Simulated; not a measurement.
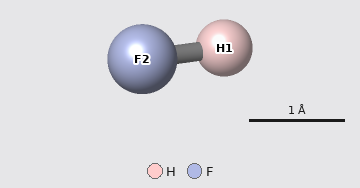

The starting structure (ball-and-stick view, seen at a tilt; atoms are numbered from 1 in the order of the input). Bond lengths as drawn: F–H 0.94 Å.

# HF: geometry relaxation

The run: geometry relaxation of HF. Method and program: RKS PBE0-D4/def2-TZVP.

Figures and captions count atoms from 1; the log counts them from 0 in places.

**Input file**
```yaml
crystal:
  periodic: [false, false, false]
  atoms:
    - {symbol: H, position_ang: [1.288956, -1.487928, 0.593484]}
    - {symbol: F, position_ang: [2.026169, -1.172742, 1.081692]}
basis:
  gaussian: {orbitals: def2-TZVP}
hamiltonian: {xc: pbe0, dispersion: d4}
relax: {f_tol: 0.005, max_steps: 200}
```

Launch command:
```bash
dft run in.yaml --threads 8 --pin off --events-out ev --progress --plain --max-ram 19148MiB
```

**Log**
```
Functional definition: PBE0
  name "PBE0"
  cite "Adamo & Barone, J. Chem. Phys. 110, 6158 (1999) doi:10.1063/1.478522"
  cite "Perdew, Burke & Ernzerhof, Phys. Rev. Lett. 77, 3865 (1996) doi:10.1103/PhysRevLett.77.3865"
  parent pbe
  parameter a = 0.25
  parameter kappa = 0.804
  parameter beta = 0.06672455060314922
  exchange = (1 - a)*pbe_x(kappa = kappa, mu = beta*pi^2/3) + a*exact_x
  correlation = pbe_c(beta = beta)
200 factors; their error is unknown
mean field evaluation 1: about -2730.4096 eV, gradient 3.1e1 eV
mean field evaluation 2: about -2729.0812 eV, gradient 4.6e1 eV
mean field evaluation 4: about -2731.7789 eV, gradient 1.3e-1 eV
mean field evaluation 8: about -2731.7916 eV, gradient 1.1e-2 eV
mean field -2731.79159324 eV, -100.3914893769 hartree, gradient 6.8e-6 eV, S^2 0.000000; 0 other end points of the search recorded, 0 dependent functions left out
the calculation of the forces begins
reference -2731.79160195 eV, -100.3914896969 hartree; 5, 5 occupied and 32, 32 virtual orbitals, 200 factors
relax step   1: F+E_penalty+E_count = -2731.79311265 eV  Δ(F+E_penalty+E_count) = +0.000e0 eV  max|allowed force component| = 8.316e-1 eV/Å  Δτ_max = 0.0000 Å  (21 SCF iters, accepted)
these checks for a lower state are left out or cut short: starts, cluster_reference, orbital_swaps, neighbouring_geometries, increment
200 factors; their error is unknown
mean field evaluation 16: about -2731.7885 eV, gradient 2.3e-3 eV
mean field -2731.80122751 eV, -100.3918434295 hartree, gradient 2.4e-5 eV, S^2 0.000000; 0 other end points of the search recorded, 0 dependent functions left out
the calculation of the forces begins
reference -2731.80123600 eV, -100.3918437417 hartree; 5, 5 occupied and 32, 32 virtual orbitals, 200 factors
relax step   2: F+E_penalty+E_count = -2731.80274210 eV  Δ(F+E_penalty+E_count) = -9.629e-3 eV  max|allowed force component| = 1.860e-1 eV/Å  Δτ_max = 0.0073 Å  (25 SCF iters, accepted)
these checks for a lower state are left out or cut short: starts, cluster_reference, orbital_swaps, neighbouring_geometries, increment
200 factors; their error is unknown
mean field -2731.80169887 eV, -100.3918607519 hartree, gradient 2.5e-5 eV, S^2 0.000000; 0 other end points of the search recorded, 0 dependent functions left out
the calculation of the forces begins
reference -2731.80170731 eV, -100.3918610619 hartree; 5, 5 occupied and 32, 32 virtual orbitals, 200 factors
relax step   3: F+E_penalty+E_count = -2731.80321210 eV  Δ(F+E_penalty+E_count) = -4.700e-4 eV  max|allowed force component| = 9.311e-3 eV/Å  Δτ_max = 0.0021 Å  (25 SCF iters, accepted)
these checks for a lower state are left out or cut short: starts, cluster_reference, orbital_swaps, neighbouring_geometries, increment
200 factors; their error is unknown
mean field evaluation 32: about -2731.7890 eV, gradient 2.0e-5 eV
mean field -2731.80169942 eV, -100.3918607721 hartree, gradient 2.5e-5 eV, S^2 0.000000; 0 other end points of the search recorded, 0 dependent functions left out
the calculation of the forces begins
reference -2731.80170786 eV, -100.3918610822 hartree; 5, 5 occupied and 32, 32 virtual orbitals, 200 factors
relax step   4: F+E_penalty+E_count = -2731.80321276 eV  Δ(F+E_penalty+E_count) = -6.547e-7 eV  max|allowed force component| = 6.130e-3 eV/Å  Δτ_max = 0.0002 Å  (25 SCF iters, accepted)
these checks for a lower state are left out or cut short: starts, cluster_reference, orbital_swaps, neighbouring_geometries, increment
200 factors; their error is unknown
mean field -2731.80169997 eV, -100.3918607921 hartree, gradient 2.5e-5 eV, S^2 0.000000; 0 other end points of the search recorded, 0 dependent functions left out
the calculation of the forces begins
reference -2731.80170840 eV, -100.3918611022 hartree; 5, 5 occupied and 32, 32 virtual orbitals, 200 factors
relax step   5: F+E_penalty+E_count = -2731.80321326 eV  Δ(F+E_penalty+E_count) = -5.021e-7 eV  max|allowed force component| = 1.801e-6 eV/Å  Δτ_max = 0.0001 Å  (25 SCF iters, accepted)
200 factors; their error is unknown
mean field evaluation 64: about -2731.8017 eV, gradient 1.7e-4 eV
```

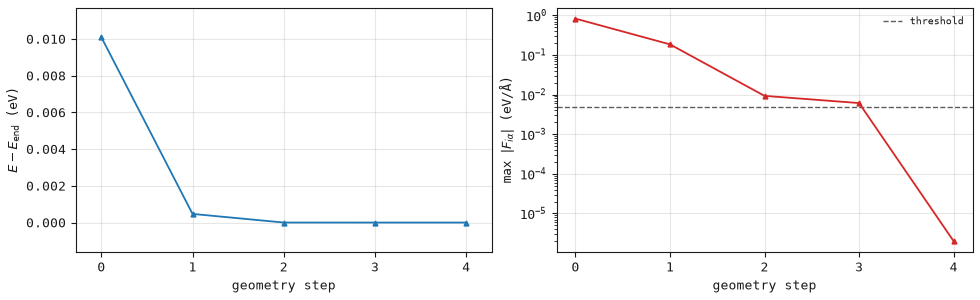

Progress of the relaxation, step by step (the first geometry is step 0 here and step 1 in the log). The largest moves after the best rigid fit, 0.009 Å, are those of H1 and F2. Largest moves by element: H 0.009 Å, F 0.009 Å. Among the contacts that change: H1–F2 0.939 → 0.920 Å. The energy falls by 0.010 eV in 4 geometry steps. The largest force component goes from 0.83 to under 0.0001 eV/Å. (Atoms are counted from 1 in the order of the input.)

```
mean field -2731.80169997 eV, -100.3918607921 hartree, gradient 2.5e-5 eV, S^2 0.000000; 1 other end points of the search recorded, 0 dependent functions left out
the calculation of the forces begins
reference -2731.80170840 eV, -100.3918611022 hartree; 5, 5 occupied and 32, 32 virtual orbitals, 200 factors
Total energy: -2731.80322170 eV, -100.3919167147 hartree
Atom 0 at     1.296281    -1.484796     0.598335 Å, force     0.000002     0.000001     0.000001 eV/Å
Atom 1 at     2.018844    -1.175874     1.076841 Å, force    -0.000002    -0.000001    -0.000001 eV/Å
Dipole moment:    -0.314787    -0.134583    -0.208463 e Å
```

**Trajectory as extended XYZ (Å, eV, eV/Å), 5 frames, from step=1 to step=5**
```
2
Properties=species:S:1:pos:R:3:forces:R:3 step=1 energy=-2731.79311
H     1.2890   -1.4879    0.5935    0.8316   0.3555   0.5507
F     2.0262   -1.1727    1.0817   -0.8316  -0.3555  -0.5507
2
Properties=species:S:1:pos:R:3:forces:R:3 step=2 energy=-2731.80274
H     1.2947   -1.4855    0.5973    0.1860   0.0795   0.1232
F     2.0204   -1.1752    1.0779   -0.1860  -0.0795  -0.1232
2
Properties=species:S:1:pos:R:3:forces:R:3 step=3 energy=-2731.80321
H     1.2964   -1.4848    0.5984   -0.0093  -0.0040  -0.0062
F     2.0188   -1.1759    1.0768    0.0093   0.0040   0.0062
2
Properties=species:S:1:pos:R:3:forces:R:3 step=4 energy=-2731.80321
H     1.2962   -1.4848    0.5983    0.0061   0.0026   0.0041
F     2.0189   -1.1759    1.0769   -0.0061  -0.0026  -0.0041
2
Properties=species:S:1:pos:R:3:forces:R:3 step=5 energy=-2731.80321
H     1.2963   -1.4848    0.5983    0.0000   0.0000   0.0000
F     2.0188   -1.1759    1.0768    0.0000   0.0000   0.0000
```

**Summary**

```json
{"quantity": "outcome", "value": "converged"}
{"quantity": "total energy", "value": "−2731.8032 eV"}
{"quantity": "mean-field energy", "value": "−2731.8017 eV"}
{"quantity": "dispersion energy", "value": "−0.0015 eV"}
{"quantity": "SCF solution under orbital rotations", "value": "stable"}
{"quantity": "largest force (length of the vector) at the end", "value": "under 0.001 eV/Å"}
{"quantity": "dipole moment", "value": "1.93 D"}
{"quantity": "hardware", "value": "8 threads of Arm Neoverse V1, 23 GiB of memory available, shared host"}
{"quantity": "peak memory", "value": "0.58 GiB"}
```

Time and hardware: the PBE0-D4/def2-TZVP relaxation behind this (2 atoms in its input) took 0.5 s of wall time on 8 threads of Arm Neoverse V1. The machine was shared, so the time is rough. The program was a development build.
